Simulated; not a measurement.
## Energy of Li along a strain of the cell

System: Li (I4/mmm, 1 atom in the cell).
Method: DFT PBE, scalar-relativistic, plane waves, PAW, no spin polarisation.

The 5 runs differ only in the geometry, by a strain of the cell at fixed fractional positions. Against run 3, the strain is εxx = η and εyy = η. The structure derives from an entry of the Crystallography Open Database.

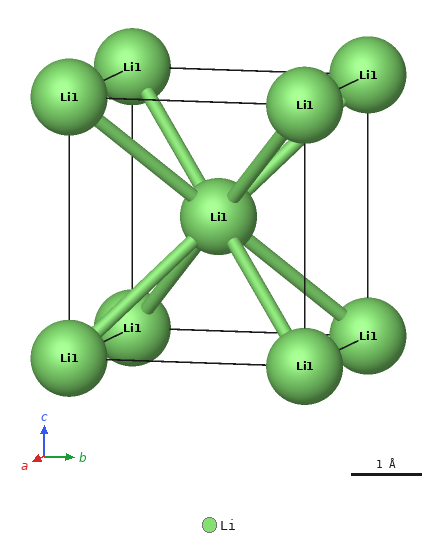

Figure 1. The structure of run 3 (ball-and-stick view of the cell 2 times as large as that of the calculation, set on its symmetry axes, seen slightly off an axis; atoms are numbered from 1 in the order of the input). An atom can appear more than once, as a periodic image.

## Input of run 3
```yaml
crystal:
  lattice:
    - [-1.75, 1.75, 1.89]
    - [1.75, -1.75, 1.89]
    - [1.75, 1.75, -1.89]
  atoms:
    - { symbol: Li, position: [0.0, 0.0, 0.0] }
basis:
  ecutwfc: 420
kpoints:
  mp_grid: { grid: [20, 20, 20] }
hamiltonian:
  xc: pbe
scf:
  occupations: { method: gaussian, width: 0.15 }
output:
  forces: true
  stress: true
  eigenvalues: true
```

Command:
```bash
dft run input.yaml --threads 1 --pin off --max-ram 2560MiB --backend cpu --events-out ev --progress --plain --runs-dir out
```

Lattice vectors (Å) and fractional positions of run 3:
```
  -1.750000    1.750000    1.890000
   1.750000   -1.750000    1.890000
   1.750000    1.750000   -1.890000
Li  0.000000  0.000000  0.000000
```

Run 2 differs from it as follows:
```diff
-    - [-1.75, 1.75, 1.89]
-    - [1.75, -1.75, 1.89]
-    - [1.75, 1.75, -1.89]
+    - [-1.68, 1.68, 1.89]
+    - [1.68, -1.68, 1.89]
+    - [1.68, 1.68, -1.89]
```

## Results, with one run withheld

| run | strain parameter η (%) | free energy per atom, from the lowest run given (meV) | pressure (GPa) |
| --- | --- | --- | --- |
| 1 | −8.0000 | 0.00 | 0.47 |
| 2 | −4.0000 | ? | ? |
| 3 | 0.0000 | 14.04 | −1.49 |
| 4 | 4.0000 | 35.22 | −2.07 |
| 5 | 8.0000 | 63.22 | −2.47 |

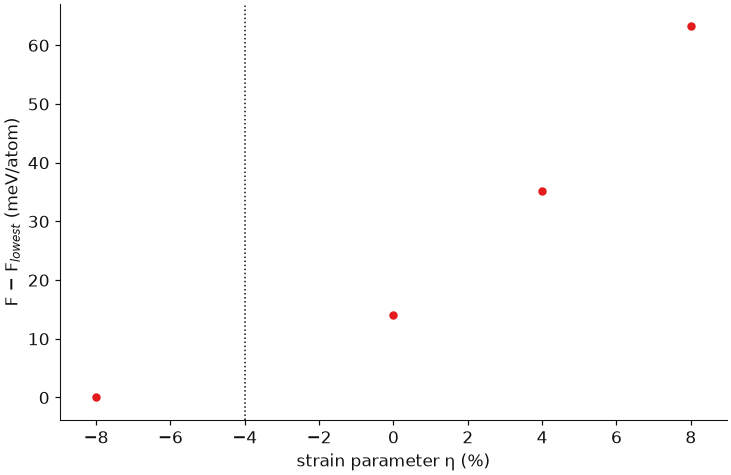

Figure 2. Free energy per atom of the runs given; the dotted line marks run 2.

Estimate the energy of run 2 from the others.

A quadratic polynomial in the coordinate, fitted to the 4 runs given, misses them by at most 0.57 meV per atom. With x = η − 1.0000, it reads F = 18.707 + 4.507 x + 0.26895 x² (meV per atom). At run 2 it gives 2.90 meV per atom, and the run itself gives 1.58. The fit has its minimum at η = −7.3789 %. The fit misses that run by 1.32 meV per atom.

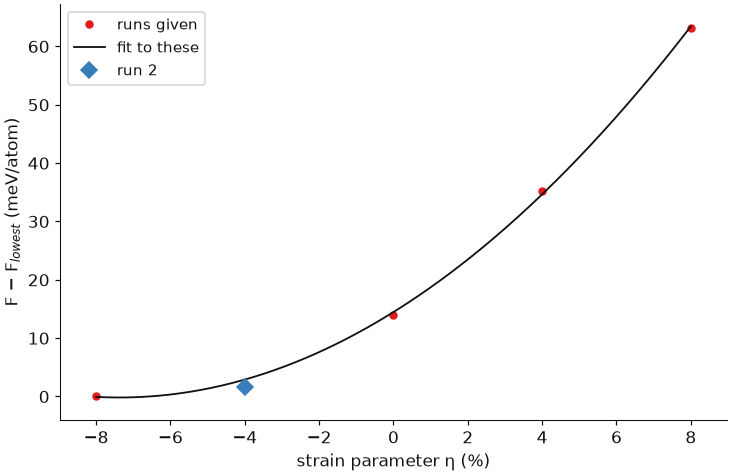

Figure 3. The fit and the withheld run.

## Output, shortened to warnings, some set-up lines, iterations and results (run 2)
```
Basis set: ecut = 420 eV, 403 PW (Γ), exchange–correlation on 48×48×48 points (8 copies of the dense FFT grid, shifted against one another)
Symmetry: 16 space group operations
k-points: 641 of 8000
Initial density: superposition of atomic densities (neutral atoms: chi_scale 0, normalization atom), corrected by the library's trained network
[...]
SCF iter   1: F=—  HF=-204.687206 eV  |F-HF|=—  |Δ(HF+E_count)|=         —  Δρ=1.86e-4  dr2=5.73e-6  ethr=1.77e-3  ⟨swp⟩=4.2  Hψ=29665  notcnv=0
SCF iter   2: F=—  HF=-204.687207 eV  |F-HF|=—  |Δ(HF+E_count)|=   1.04e-6  Δρ=9.79e-5  dr2=1.57e-6  ethr=1.91e-7  ⟨swp⟩=2.3  Hψ=9854  notcnv=0
SCF iter   3: F=-204.687210 eV  HF=-204.687210 eV  |F-HF|=4.02e-10  |Δ(HF+E_count)|=   2.39e-6  Δρ=3.42e-6  dr2=2.03e-9  ethr=5.22e-8  ⟨swp⟩=1.6  Hψ=4030  notcnv=0
SCF iter   4: F=-204.687210 eV  HF=-204.687210 eV  |F-HF|=8.33e-11  |Δ(HF+E_count)|=  7.93e-10  Δρ=8.34e-7  dr2=1.12e-10  ethr=6.75e-11  ⟨swp⟩=2.1  Hψ=4551  notcnv=0
SCF iter   5: F=-204.687210 eV  HF=-204.687210 eV  |F-HF|=8.53e-13  |Δ(HF+E_count)|=  9.17e-11  Δρ=1.12e-7  dr2=2.21e-12  ethr=3.74e-12  ⟨swp⟩=1.5  Hψ=3990  notcnv=0
SCF iter   6: F=-204.687210 eV  HF=-204.687210 eV  |F-HF|=5.68e-14  |Δ(HF+E_count)|=  6.82e-13  Δρ=6.24e-9  dr2=4.77e-15  ethr=1.00e-12  ⟨swp⟩=1.6  Hψ=11413  notcnv=0
SCF 1 converged in 6 iterations: F = -204.687210 eV  dr2 = 4.77e-15
SCF converged after 6 iterations
Free energy (F): -204.687210 eV
Harris-Foulkes:  -204.687210 eV  (|F-HF|=5.68e-14)
Internal energy: -204.682161 eV  (E = F + TS)
E sigma→0 (E₀):  -204.684686 eV
Entropy (-TS):   -0.005048 eV (-5.048 meV/atom)
Fermi energy:    0.863212 eV
--- Per-component energies (eV) ---
  E_band       = -91.955612
  E_kinetic    = 21.029255
  E_local      = -133.730953  (includes V_loc(G=0)·N_el)
  E_nonlocal   = -33.266478
  E_hartree    = 39.750427
  E_xc         = -9.986256
  E_vxc        = -12.852082  (∫ρ·V_xc dr)
  E_paw        = -21.004794  (= ΣΔE_a)
  E_vpaw       = -12.636220  (= ΣTr[D̂ρ^β])
  E_aug_tail   = 0.000011  (compensation charges beyond the density's cutoff)
  E_ewald      = -67.473374
  E_smearing   = -0.005048  (= −TS)
  E_closure    = -0.000000  (closes the sum)
  Σ components = -204.687210   (vs F -204.687210, Δ=0.00e0)
--- Forces (eV/Å), atoms counted from 1 ---
  atom   1  Li     0.00000000     0.00000000     0.00000000
  max |Σ_I F_I| component: 1.23e-32 eV/Å
--- Stress (GPa, compression-positive) ---
       -0.669888       0.000000       0.000000
        0.000000      -0.669888       0.000000
       -0.000000      -0.000000      -0.671924
  P = ⅓ Tr σ = -0.6706 GPa (-6.706 kbar)
```

Timing: 5 timed runs behind this (PBE single point) needed 2.6 to 6.3 s of wall time each (median 4.7 s), on one thread of virtual AMD Turin (Zen 5). The hosts were shared, so the times are rough. The program was a development build.
